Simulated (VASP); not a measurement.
# SrTiO₃: electron bands

Tausonite (SrTiO₃) in the cubic space group Pm3̄m, with a = 3.905 Å. These bands were computed with PBE and spin–orbit coupling in VASP (5 × 5 × 5 k-points). Zero is the top of the valence band.

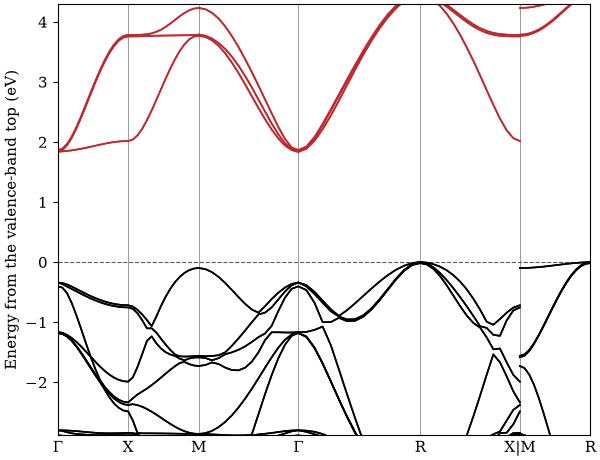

On the lines shown, the highest filled state is at R, the lowest empty one at Γ. That makes an indirect gap of 1.84 eV. Vertical transitions start at 2.18 eV, at Γ. PBE as a rule gives too small a gap, so the measured one is probably larger.

| point | highest filled (eV) | lowest empty (eV) | difference (eV) |
| --- | --- | --- | --- |
| Γ | −0.34 | 1.84 | 2.18 |
| X | −0.72 | 2.01 | 2.73 |
| M | −0.10 | 3.77 | 3.87 |
| R | 0.00 | 4.44 | 4.44 |

Some of these levels lie outside the frame of the plot.

Measured cost: 69 s on 8 MPI ranks of AMD EPYC 9R45 (Zen 5), shared host (VASP, SCF and bands, PBE, spin-orbit, SrTiO3, 5 atoms, k-mesh 5×5×5, cutoff 520 eV).
